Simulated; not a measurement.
## Ti: 5 runs along one coordinate

System: Ti (I4/mmm, 1 atom in the cell).
Method: DFT PBE, scalar-relativistic, plane waves, PAW, PAW set soft_1, no spin polarisation.

The 5 runs differ only in the geometry, by a strain of the cell at fixed fractional positions. Against run 3, the strain is εyy = η. The structure derives from an entry of the Crystallography Open Database.

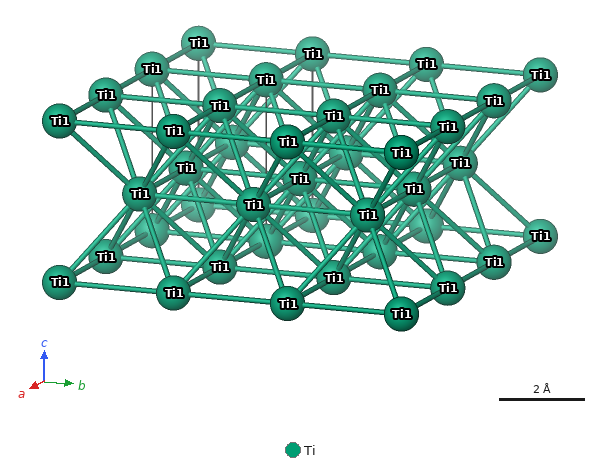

Figure 1. The structure of run 3 (ball-and-stick view of the cell 2 times as large as that of the calculation, set on its symmetry axes, repeated 3 × 3 × 1, seen slightly off an axis; atoms are numbered from 1 in the order of the input).

## Input of run 3
```yaml
crystal:
  lattice:
    - [0.0, 2.0558584513, 2.0558584513]
    - [1.9598498616, 0.0, 2.0558584513]
    - [1.9598498616, 2.0558584513, 0.0]
  atoms:
    - { symbol: Ti, position: [0.0, 0.0, 0.0] }
basis:
  ecutwfc: 520.0
kpoints:
  mp_grid: { grid: [18, 18, 18] }
hamiltonian:
  xc: pbe
  pseudopotentials: { kind: paw, paw: { folder: soft_1 } }
scf:
  occupations: { method: gaussian, width: 0.15 }
output:
  forces: true
  stress: true
  eigenvalues: true
```

Command:
```bash
dft run input.yaml --threads 1 --pin off --max-ram 2048MiB --backend cpu --events-out ev --progress --plain --runs-dir out
```

Lattice vectors (Å) and fractional positions of run 3:
```
   0.000000    2.055858    2.055858
   1.959850    0.000000    2.055858
   1.959850    2.055858    0.000000
Ti  0.000000  0.000000  0.000000
```

Run 4 differs from it as follows:
```diff
-    - [0.0, 2.0558584513, 2.0558584513]
+    - [0.0, 2.1037599532, 2.0558584513]
-    - [1.9598498616, 2.0558584513, 0.0]
+    - [1.9598498616, 2.1037599532, 0.0]
```

## Results, with one run withheld

```csv
run,strain parameter η (%),"free energy per atom, from the lowest run given (meV)",pressure (GPa)
1,−4.6700,51.22,12.12
2,−2.3300,25.44,8.71
3,0.0000,8.91,5.63
4,2.3300,?,?
5,4.6700,0.00,0.24
```

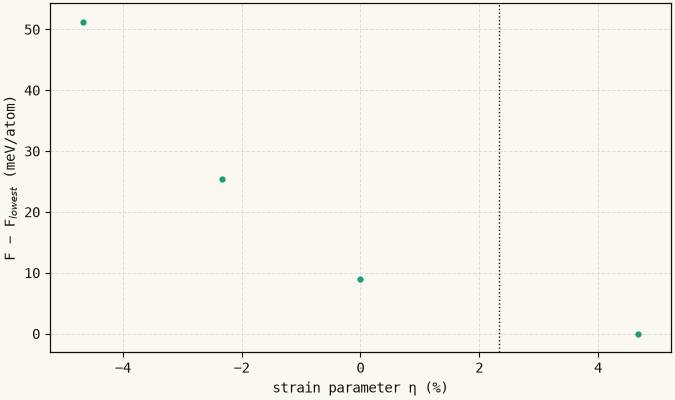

Figure 2. Free energy per atom of the runs given; the dotted line marks run 4.

Fit the runs given and predict run 4.

A quadratic polynomial in the coordinate, fitted to the 4 runs given, misses them by at most 0.23 meV per atom. With x = η + 0.5825, it reads F = 12.182 − 6.3713 x + 0.7725 x² (meV per atom). At run 4 it gives 0.18 meV per atom, and the run itself gives 0.67. The fit has its minimum at η = 3.5413 %.

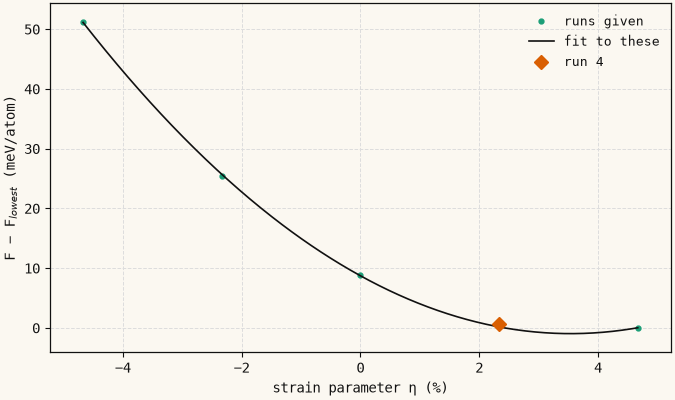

Figure 3. The fit and the withheld run.

## Output, shortened to warnings, some set-up lines, iterations and results (run 4)
```
Basis set: ecut = 520 eV, 459 PW (Γ), exchange–correlation on 48×48×48 points (8 copies of the dense FFT grid, shifted against one another)
Symmetry: 8 space group operations
k-points: 865 of 5832
Initial density: superposition of atomic densities (chi_scale 0.1, normalization cell)
[...]
SCF iter   1: F=—  HF=-2499.788929 eV  |F-HF|=—  |Δ(HF+E_count)|=         —  Δρ=5.66e-2  dr2=5.59e-1  ethr=3.10e-3  ⟨swp⟩=4.3  Hψ=44749  notcnv=0
SCF iter   2: F=—  HF=-2499.627471 eV  |F-HF|=—  |Δ(HF+E_count)|=   1.61e-1  Δρ=1.86e-2  dr2=3.42e-2  ethr=3.10e-3  ⟨swp⟩=3.0  Hψ=24122  notcnv=0  defer=13
SCF iter   3: F=—  HF=-2499.613673 eV  |F-HF|=—  |Δ(HF+E_count)|=   1.38e-2  Δρ=6.06e-3  dr2=2.83e-3  ethr=2.85e-4  ⟨swp⟩=2.0  Hψ=15598  notcnv=0  defer=13
SCF iter   4: F=—  HF=-2499.613110 eV  |F-HF|=—  |Δ(HF+E_count)|=   5.63e-4  Δρ=7.83e-4  dr2=5.77e-5  ethr=2.36e-5  ⟨swp⟩=2.0  Hψ=13054  notcnv=0  defer=13
SCF iter   5: F=—  HF=-2499.613103 eV  |F-HF|=—  |Δ(HF+E_count)|=   7.21e-6  Δρ=6.93e-5  dr2=5.58e-7  ethr=4.81e-7  ⟨swp⟩=2.7  Hψ=14048  notcnv=0  defer=13
SCF iter   6: F=-2499.613103 eV  HF=-2499.613103 eV  |F-HF|=4.77e-9  |Δ(HF+E_count)|=   1.01e-7  Δρ=5.94e-6  dr2=5.24e-9  ethr=8.33e-10  ⟨swp⟩=5.0  Hψ=40204  notcnv=0
SCF 1 converged in 6 iterations: F = -2499.613103 eV  dr2 = 5.24e-9
SCF converged after 6 iterations
Free energy (F): -2499.613103 eV
Harris-Foulkes:  -2499.613103 eV  (|F-HF|=4.77e-9)
Internal energy: -2499.592609 eV  (E = F + TS)
E sigma→0 (E₀):  -2499.602856 eV
Entropy (-TS):   -0.020493 eV (-20.493 meV/atom)
Fermi energy:    13.546967 eV
--- Per-component energies (eV) ---
  E_band       = -153.324648
  E_kinetic    = 281.913290
  E_local      = -859.749144  (includes V_loc(G=0)·N_el)
  E_nonlocal   = 60.669970
  E_hartree    = 341.879002
  E_xc         = -116.343168
  E_vxc        = -145.705608  (∫ρ·V_xc dr)
  E_paw        = -1042.347690  (= ΣΔE_a)
  E_vpaw       = -174.213728  (= ΣTr[D̂ρ^β])
  E_aug_tail   = -0.000029  (compensation charges beyond the density's cutoff)
  E_ewald      = -1165.614839
  E_smearing   = -0.020493  (= −TS)
  E_closure    = -0.000000  (closes the sum)
  Σ components = -2499.613103   (vs F -2499.613103, Δ=0.00e0)
--- Forces (eV/Å), atoms counted from 1 ---
  atom   1  Ti     0.00000000     0.00000000     0.00000000
  max |Σ_I F_I| component: 0.00e0 eV/Å
--- Stress (GPa, compression-positive) ---
        4.104557       0.000000       0.000000
        0.000000       1.803982       0.000000
        0.000000       0.000000       2.543384
  P = ⅓ Tr σ = 2.8173 GPa (28.173 kbar)
```

Run times: 5 timed runs behind this (PBE single point) took 9.9 to 20 s of wall time each (median 18 s), on one thread of Arm Neoverse N1. The hosts were shared, and the program was a development build.
